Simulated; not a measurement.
**Single-point calculation, with input and output: CH$_{2}$Na (charge +1)**

CH$_{2}$Na, charge +1, computed with RKS PBE0-D4/def2-TZVPP.

The geometry is a minimum found at another level. The geometry comes from this level: PBE0-D4/def2-TZVP.

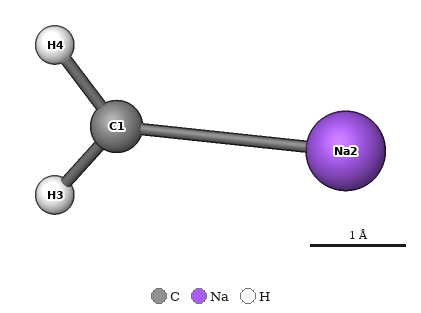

**Figure 1.** The input geometry (ball-and-stick view, seen at an oblique angle; atoms are numbered from 1 in the order of the input). Sticks mark near contacts. Bond lengths as drawn: C–H 1.10 Å and C–Na 2.48 Å.

**The input**
```yaml
crystal:
  periodic: [false, false, false]
  atoms:
    - {symbol: C, position_ang: [-0.253971, 0.039809, -0.125369]}
    - {symbol: Na, position_ang: [1.952089, -0.305988, 0.963716]}
    - {symbol: H, position_ang: [-1.096378, -0.668748, -0.172815]}
    - {symbol: H, position_ang: [-0.601739, 0.934926, -0.665532]}
basis:
  gaussian: {orbitals: def2-TZVPP}
total_charge: 1
hamiltonian: {xc: pbe0, dispersion: d4}
output: {orbitals: {seedname: orbitals}}
```

Command:
```bash
dft run in.yaml --threads 2 --pin off --events-out ev --progress --plain --max-ram 4352MiB
```

**Log**
```
Functional definition: PBE0
  name "PBE0"
  cite "Adamo & Barone, J. Chem. Phys. 110, 6158 (1999) doi:10.1063/1.478522"
  cite "Perdew, Burke & Ernzerhof, Phys. Rev. Lett. 77, 3865 (1996) doi:10.1103/PhysRevLett.77.3865"
  parent pbe
  parameter a = 0.25
  parameter kappa = 0.804
  parameter beta = 0.06672455060314922
  exchange = (1 - a)*pbe_x(kappa = kappa, mu = beta*pi^2/3) + a*exact_x
  correlation = pbe_c(beta = beta)
584 factors; their error is unknown
mean field evaluation 1: about -5467.5972 eV, gradient 4.4e1 eV
mean field evaluation 2: about -5468.3445 eV, gradient 3.8e1 eV
mean field evaluation 4: about -5472.5659 eV, gradient 3.0e-1 eV
mean field evaluation 8: about -5472.5867 eV, gradient 1.4e-2 eV
mean field -5472.58667425 eV, -201.1138508264 hartree, gradient 7.8e-6 eV, S^2 0.000000; 0 other end points of the search recorded, 0 dependent functions left out
reference -5472.58670343 eV, -201.1138518986 hartree; 9, 9 occupied and 82, 82 virtual orbitals, 584 factors
Total energy: -5472.60641599 eV, -201.1145763219 hartree
```

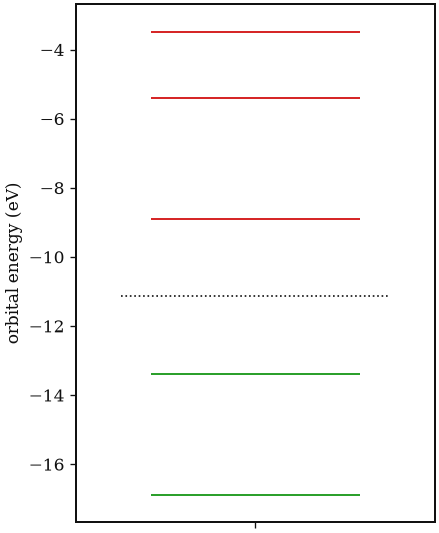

**Figure 2.** Orbital energies near the frontier; the dotted line parts filled from empty levels, and levels within 0.02 eV of each other stand side by side. Highest filled −13.39 eV, lowest empty −8.89 eV, 4.50 eV apart.

**Results in brief**

| quantity | value |
| --- | --- |
| outcome | converged |
| total energy | −5472.6064 eV |
| mean-field energy | −5472.5867 eV |
| dispersion energy | −0.0197 eV |
| SCF solution under orbital rotations | stable |
| HOMO | −13.39 eV |
| LUMO | −8.89 eV |
| hardware | 2 threads of Arm Neoverse V2, 23 GiB of memory available, shared host |
| wall time | 0.55 s (CPU time 0.92 s) |
| peak memory | 0.12 GiB |
